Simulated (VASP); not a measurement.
# Driving VASP from ASE on C, part 2 of 4

Do ASE scripts that read C from different structure formats give one answer, and do several routes find one equilibrium volume? All runs use r2SCAN. Left out of this account: 1 further run (fields: a reference on another mesh). The start is a cell from a database of measured crystal structures.

VASP 6.6.1; r2SCAN; plane waves and PAW (C).

So far. Step 2 (Self-consistent run (r2SCAN, through ASE)): The pressure is -0.40 GPa and the largest force 0.616 eV/Å, so the cell is not at a minimum at these settings.

### Step 3. Total energy, forces and stress (r2SCAN, through ASE)

The single point through ASE, with the structure read from a CIF in P1. The mesh changes to 10×10×10, so this is no clean test of the format.

run.py

```python
import numpy as np
from ase.calculators.vasp import Vasp
from ase.io import read
from ase.dft.bandgap import bandgap

atoms = read('C.cif')

calc = Vasp(
    xc='r2scan',
    pp='PBE',
    prec='Accurate',
    encut=520,
    ediff=1e-06,
    nelm=100,
    ismear=-1,
    sigma=0.05,
    lreal=False,
    algo='Normal',
    lasph=True,
    nbands=24,
    lorbit=11,
    lwave=False,
    lcharg=False,
    kpar=8,
    isif=2,
    pp_version='64',
    setups={'C': ''},
    kpts=(10, 10, 10),
    gamma=True,
    txt='vasp.out',
)
atoms.calc = calc

print("energy (eV):", round(atoms.get_potential_energy(), 6))
print("Fermi level (eV):", round(calc.get_fermi_level(), 4))
print("forces (eV/A):")
print(np.round(atoms.get_forces(), 4))
print("stress (GPa, Voigt, tension positive):", np.round(atoms.get_stress() * 160.21766, 3))
gap, p1, p2 = bandgap(calc, direct=False)
print("gap on the mesh (eV):", round(gap, 4))
```

C.cif

```cif
data_C
_cell_length_a 2.46000000
_cell_length_b 2.46000000
_cell_length_c 17.88980094
_cell_angle_alpha 93.94243909
_cell_angle_beta 93.94243909
_cell_angle_gamma 60.00000000
_space_group_name_H-M_alt 'P1'
_space_group_name_Hall 'P 1'
_space_group_IT_number 1
loop_
_space_group_symop_operation_xyz
'x,y,z'
loop_
_atom_site_label
_atom_site_type_symbol
_atom_site_symmetry_multiplicity
_atom_site_Wyckoff_symbol
_atom_site_fract_x
_atom_site_fract_y
_atom_site_fract_z
_atom_site_occupancy
C1 C 1 a 0.2390000000 0.2390000000 0.7170000000 1
C2 C 1 a 0.7610000000 0.7610000000 0.2830000000 1
C3 C 1 a 0.0940000000 0.0940000000 0.2820000000 1
C4 C 1 a 0.9060000000 0.9060000000 0.7180000000 1
C5 C 1 a 0.0310000000 0.0310000000 0.0930000000 1
C6 C 1 a 0.9690000000 0.9690000000 0.9070000000 1
C7 C 1 a 0.3650000000 0.3650000000 0.0950000000 1
C8 C 1 a 0.6350000000 0.6350000000 0.9050000000 1
```

Potentials, in the order of the species: C (PBE family, release 64).

Run with:

```
$ export ASE_VASP_COMMAND="mpirun -np 8 vasp_std"
$ python run.py
```

What it wrote:

```text
energy (eV): -79.44815
Fermi level (eV): 2.5096
forces (eV/A):
[[ 0.      0.      0.2828]
 [-0.     -0.     -0.2828]
 [ 0.      0.      0.3364]
 [-0.     -0.     -0.3364]
 [ 0.      0.      0.6164]
 [-0.     -0.     -0.6164]
 [-0.     -0.     -0.6137]
 [ 0.      0.      0.6137]]
stress (GPa, Voigt, tension positive): [ 0.98   0.98  -0.757 -0.    -0.     0.   ]
gap on the mesh (eV): 1.467
```

The job ended after 2.5 min (8 MPI ranks of Intel Xeon Platinum 8259CL at 2.50GHz (Skylake/Cascade Lake), shared host; peak memory 2.7 GiB; 18 min of CPU time).

The INCAR that ASE wrote:

```
ENCUT = 520.000000
SIGMA = 0.050000
EDIFF = 1.00e-06
ALGO = Normal
METAGGA = R2SCAN
PREC = Accurate
ISIF = 2
ISMEAR = -1
KPAR = 8
LORBIT = 11
NBANDS = 24
NELM = 100
LASPH = .TRUE.
LCHARG = .FALSE.
LWAVE = .FALSE.
LREAL = .FALSE.
```

The KPOINTS that ASE wrote:

```
KPOINTS created by Atomic Simulation Environment
0
Gamma
10 10 10
0 0 0
```

vasp.out:

```text
[banner, memory and clock lines left out]
running    8 mpi-ranks, on    1 nodes
 distrk:  each k-point on    1 cores,    8 groups
 distr:  one band on    1 cores,    1 groups

 POSCAR found type information on POSCAR C
 POSCAR found :  1 types and       8 ions
 [... a notice as in an earlier step ...]

 [... a notice as in an earlier step ...]

 LDA part: xc-table for (None), standard interpolation
 POSCAR, INCAR and KPOINTS ok, starting setup
 FFT: planning ... GRIDC
 FFT: planning ... GRID_SOFT
 FFT: planning ... GRID
 WAVECAR not read
 entering main loop
       N       E                     dE             d eps       ncg     rms          rms(c)
DAV:   1     0.133808527484E+03    0.13381E+03   -0.15825E+04  5576   0.121E+03
DAV:   2    -0.791129127059E+02   -0.21292E+03   -0.19925E+03  7840   0.263E+02
DAV:   3    -0.908056853351E+02   -0.11693E+02   -0.11590E+02  7280   0.614E+01
DAV:   4    -0.910066717512E+02   -0.20099E+00   -0.20068E+00  7168   0.935E+00
DAV:   5    -0.910131274370E+02   -0.64557E-02   -0.64539E-02  7424   0.156E+00    0.116E+01
DAV:   6    -0.803678449974E+02    0.10645E+02   -0.24152E+00  6896   0.843E+00    0.816E+00
DAV:   7    -0.794409190753E+02    0.92693E+00   -0.26971E+00  6792   0.824E+00    0.273E+00
DAV:   8    -0.794438939276E+02   -0.29749E-02   -0.98286E-02  6944   0.163E+00    0.103E+00
DAV:   9    -0.794446623074E+02   -0.76838E-03   -0.60785E-03  6960   0.508E-01    0.800E-02
DAV:  10    -0.794448203935E+02   -0.15809E-03   -0.19251E-03  5944   0.259E-01    0.895E-02
DAV:  11    -0.794475209254E+02   -0.27005E-02   -0.22714E-03  6136   0.271E-01    0.260E-02
DAV:  12    -0.794479216031E+02   -0.40068E-03   -0.24413E-04  6368   0.103E-01    0.113E-02
DAV:  13    -0.794480510305E+02   -0.12943E-03   -0.34884E-05  6176   0.349E-02    0.577E-03
DAV:  14    -0.794481381647E+02   -0.87134E-04   -0.11926E-05  5480   0.171E-02    0.181E-03
DAV:  15    -0.794481466023E+02   -0.84375E-05   -0.82175E-07  5776   0.482E-03    0.613E-04
DAV:  16    -0.794481504106E+02   -0.38084E-05   -0.65079E-07  5280   0.327E-03    0.170E-04
DAV:  17    -0.794481504662E+02   -0.55603E-07   -0.25430E-08  5128   0.126E-03
   1 F= -.79448150E+02 E0= -.79448150E+02  d E =-.813245E-07
```

OUTCAR, selected parts (step 3):

```text
  LATTYP: Found a trigonal (rhomboedric) cell.
 ALAT       =    17.8898009401
 COS(alpha) =     0.9905457039

The static configuration has the point symmetry D_3d.

 Found    116 irreducible k-points:

   k-points           NKPTS =    116   k-points in BZ     NKDIM =    116   number of bands    NBANDS=     24

   NELECT =      32.0000    total number of electrons

 E-fermi :   2.5096

 k-point     1 :       0.0000    0.0000    0.0000
  band No.  band energies     occupation
    ...
     12      -0.7602      2.00000
     13      -0.7444      2.00000
     14      -0.7444      2.00000
     15      -0.7438      2.00000
     16      -0.7438      2.00000
     17       6.0679      0.00000
     18       7.3240      0.00000
     19       7.6854      0.00000
     20      10.2235      0.00000
     21      11.0481      0.00000
    ...

 k-point     2 :       0.1000    0.0000    0.0000
  band No.  band energies     occupation
    ...
     12      -1.7304      2.00000
     13      -1.2812      2.00000
     14      -1.2666      2.00000
     15      -1.2497      2.00000
     16      -1.2475      2.00000
     17       6.3916      0.00000
     18       7.6245      0.00000
     19       7.9922      0.00000
     20      10.4653      0.00000
     21      11.1174      0.00000
    ...

  Total       -0.5716757     -0.5716757      0.4413630     -0.0000000      0.0000000      0.0000000
  in kB       -9.8000195     -9.8000195      7.5661181     -0.0000000      0.0000000      0.0000000
  external PRESSURE =      -4.0113070 kB  Pullay stress =       0.0000000 kB

  energy-cutoff  :      520.00
  volume of cell :       93.46
      direct lattice vectors                 reciprocal lattice vectors
     2.460000000  0.000000000  0.000000000     0.406504065 -0.234695231  0.018691589
     1.230000000  2.130422493  0.000000000     0.000000000  0.469390463  0.018691589
    -1.229999999 -0.710140830 17.833333330     0.000000000  0.000000000  0.056074766

 POSITION                                       TOTAL-FORCE (eV/Angst)
 -----------------------------------------------------------------------------------
      0.00000      0.00000     12.78650         0.000000      0.000000      0.282837
      2.46000      1.42028      5.04683        -0.000000     -0.000000     -0.282837
      0.00000      0.00000      5.02900         0.000000      0.000000      0.336366
      2.46000      1.42028     12.80433        -0.000000     -0.000000     -0.336366
      0.00000      0.00000      1.65850         0.000000      0.000000      0.616413
      2.46000      1.42028     16.17483        -0.000000     -0.000000     -0.616413
      1.23000      0.71014      1.69417        -0.000000     -0.000000     -0.613743
      1.23000      0.71014     16.13917         0.000000      0.000000      0.613743
 -----------------------------------------------------------------------------------
    total drift:                               -0.000000     -0.000000     -0.000000

  FREE ENERGIE OF THE ION-ELECTRON SYSTEM (eV)
  ---------------------------------------------------
  free  energy   TOTEN  =       -79.4481504662 eV

  energy  without entropy=      -79.4481503849  energy(sigma->0) =      -79.44815043

 total charge
# of ion       s       p       d       tot
------------------------------------------
    1        0.877   1.784   0.000   2.661
    2        0.877   1.784   0.000   2.661
    3        0.878   1.782   0.000   2.659
    4        0.878   1.782   0.000   2.659
    5        0.878   1.779   0.000   2.658
    6        0.878   1.779   0.000   2.658
    7        0.877   1.784   0.000   2.661
    8        0.877   1.784   0.000   2.661
--------------------------------------------------
tot          7.022  14.256   0.000  21.279

[... 4 parts as in an earlier step ...]

[... 6 further parts left out ...]
```

This step gave:

```
irreducible k-points           : 116
free energy (TOTEN)            : -79.4482 eV
Fermi energy                   : 2.510 eV
pressure                       : -0.4011 GPa
valence top at k               : -0.4, 0.3, 0
conduction bottom at k         : -0.4, 0.3, 0
least direct gap at k          : -0.4, 0.3, 0
gap on the k-mesh              : 1.467 eV
least direct gap on the k-mesh : 1.467 eV
```

Force by atom:

```
atom  x (eV/Å)  y (eV/Å)  z (eV/Å)   size
  C1     0.000     0.000     0.283  0.283
  C2     0.000     0.000    -0.283  0.283
  C3     0.000     0.000     0.336  0.336
  C4     0.000     0.000    -0.336  0.336
  C5     0.000     0.000     0.616  0.616
  C6     0.000     0.000    -0.616  0.616
  C7     0.000     0.000    -0.614  0.614
  C8     0.000     0.000     0.614  0.614
```

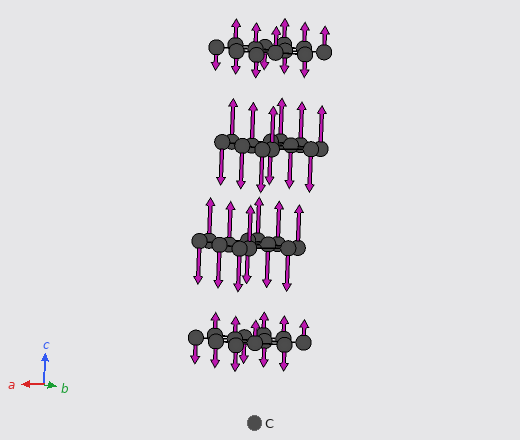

Force as arrows, the longest 0.616 eV/Å. Bonds to atoms that aren't drawn are left out. 2×3×1 cells are drawn.

The energy lies -1.18 meV an atom from the first script, on another mesh.

### Step 4. Relaxing cell and atoms (r2SCAN, through ASE)

The start need not lie at this functional's minimum. ISIF = 3 frees volume, shape and positions, and EDIFFG sets the threshold on forces and stress at which the search stops.

run.py: that of step 3 with these lines changed.

```diff
@@ -3,3 +3,2 @@
 from ase.io import read
-from ase.dft.bandgap import bandgap
 
@@ -24,6 +23,9 @@
     kpar=8,
-    isif=2,
+    ibrion=2,
+    nsw=60,
+    isif=3,
+    ediffg=-0.01,
     pp_version='64',
     setups={'C': ''},
-    kpts=(10, 10, 10),
+    kpts=(11, 11, 11),
     gamma=True,
@@ -38,3 +40,5 @@
 print("stress (GPa, Voigt, tension positive):", np.round(atoms.get_stress() * 160.21766, 3))
-gap, p1, p2 = bandgap(calc, direct=False)
-print("gap on the mesh (eV):", round(gap, 4))
+print("cell (A, degrees):", np.round(atoms.cell.cellpar(), 4))
+print("volume (A^3):", round(atoms.get_volume(), 4))
+print("positions:")
+print(np.round(atoms.get_scaled_positions(), 5))
```

C.cif is that of step 3.

What it wrote:

```text
energy (eV): -79.47496
Fermi level (eV): 2.2407
forces (eV/A):
[[ 0.      0.      0.0077]
 [-0.     -0.     -0.0077]
 [ 0.      0.      0.0112]
 [-0.     -0.     -0.0112]
 [-0.     -0.     -0.0022]
 [ 0.      0.      0.0022]
 [ 0.      0.      0.0079]
 [-0.     -0.     -0.0079]]
stress (GPa, Voigt, tension positive): [ 0.08   0.08  -0.009 -0.    -0.    -0.   ]
cell (A, degrees): [ 2.4581  2.4581 18.6045 93.7879 93.7879 60.    ]
volume (A^3): 97.0711
positions:
[[0.23883 0.23883 0.71648]
 [0.76117 0.76117 0.28352]
 [0.0945  0.0945  0.28349]
 [0.9055  0.9055  0.71651]
 [0.03137 0.03137 0.09412]
 [0.96863 0.96863 0.90588]
 [0.3647  0.3647  0.0941 ]
 [0.6353  0.6353  0.9059 ]]
```

Wall time 21 min (8 MPI ranks); peak memory 3.2 GiB.

ASE turned this into the INCAR:

```
ENCUT = 520.000000
SIGMA = 0.050000
EDIFF = 1.00e-06
EDIFFG = -1.00e-02
ALGO = Normal
METAGGA = R2SCAN
PREC = Accurate
IBRION = 2
ISIF = 3
ISMEAR = -1
KPAR = 8
LORBIT = 11
NBANDS = 24
NELM = 100
NSW = 60
LASPH = .TRUE.
LCHARG = .FALSE.
LWAVE = .FALSE.
LREAL = .FALSE.
```

The KPOINTS that ASE wrote:

```
KPOINTS created by Atomic Simulation Environment
0
Gamma
11 11 11
0 0 0
```

VASP's own log, vasp.out:

```text
[... set-up lines as in an earlier step ...]
 entering main loop
       N       E                     dE             d eps       ncg     rms          rms(c)
DAV:   1     0.136426984284E+03    0.13643E+03   -0.15819E+04  7008   0.121E+03
DAV:   2    -0.789361398842E+02   -0.21536E+03   -0.20172E+03  9896   0.263E+02
DAV:   3    -0.907910487525E+02   -0.11855E+02   -0.11747E+02  9080   0.618E+01
DAV:   4    -0.909960535685E+02   -0.20500E+00   -0.20471E+00  9016   0.949E+00
DAV:   5    -0.910025839222E+02   -0.65304E-02   -0.65278E-02  9336   0.158E+00    0.116E+01
DAV:   6    -0.803575930453E+02    0.10645E+02   -0.24171E+00  8520   0.844E+00    0.816E+00
DAV:   7    -0.794315012237E+02    0.92609E+00   -0.26929E+00  8480   0.822E+00    0.273E+00
[... 2 cycles as in an earlier step ...]
DAV:  10    -0.794353303247E+02   -0.14775E-03   -0.18983E-03  7712   0.256E-01    0.881E-02
[... 3 cycles as in an earlier step ...]
DAV:  14    -0.794386638054E+02   -0.96086E-04   -0.14054E-05  6512   0.203E-02    0.144E-03
[... 1 cycle as in an earlier step ...]
DAV:  16    -0.794386793883E+02   -0.34365E-05   -0.39827E-07  6104   0.270E-03    0.211E-04
DAV:  17    -0.794386797326E+02   -0.34428E-06   -0.81109E-08  6056   0.164E-03
   1 F= -.79438680E+02 E0= -.79438680E+02  d E =-.794387E+02
[... from here on, the cycles between the ionic steps are left out ...]
   2 F= -.79452521E+02 E0= -.79452521E+02  d E =-.138414E-01
   3 F= -.79466674E+02 E0= -.79466674E+02  d E =-.279945E-01
   4 F= -.79466119E+02 E0= -.79466119E+02  d E =0.555170E-03
   5 F= -.79467547E+02 E0= -.79467547E+02  d E =-.872429E-03
   6 F= -.79468584E+02 E0= -.79468584E+02  d E =-.103735E-02
   7 F= -.79471173E+02 E0= -.79471173E+02  d E =-.362644E-02
   8 F= -.79474216E+02 E0= -.79474216E+02  d E =-.666979E-02
   9 F= -.79473309E+02 E0= -.79473309E+02  d E =-.576275E-02
  10 F= -.79474875E+02 E0= -.79474875E+02  d E =-.732855E-02
  11 F= -.79471527E+02 E0= -.79471527E+02  d E =0.334857E-02
  12 F= -.79474959E+02 E0= -.79474959E+02  d E =-.835769E-04
[...]
hard stop encountered!  aborting job ...
[...]
|     The electronic self-consistency was not achieved in the given           |
[...]
soft stop encountered!  aborting job ...
  13 F= -.79474960E+02 E0= -.79474960E+02  d E =-.186612E-06
 deleting file STOPCAR
```

The run was stopped at its time limit, by a STOPCAR file.

By then 12 ionic steps had been finished.

More ranks or a longer limit would be the way on, or going on from the last geometry.

(Continued in part 3 of 4.)

[Lines on the potential files, build, host, timing and source positions are cut from VASP's logs without a mark.]

[Logs are printed without paths, hosts, clocks, repeated set-up lines and the standing remarks that a program may print on its own settings, such as how far it seeks lower states.]

[Hosts, paths, dates, database ids (printed as entryN), source tags and the programs' standing remarks are cut or masked in the printed files.]

[A measured line is paired with the nearest computed mode of its activity, which favours agreement.]

[In band tables of VASP the shares of atoms and orbitals are scaled to a sum of 1 inside the atoms' spheres.]
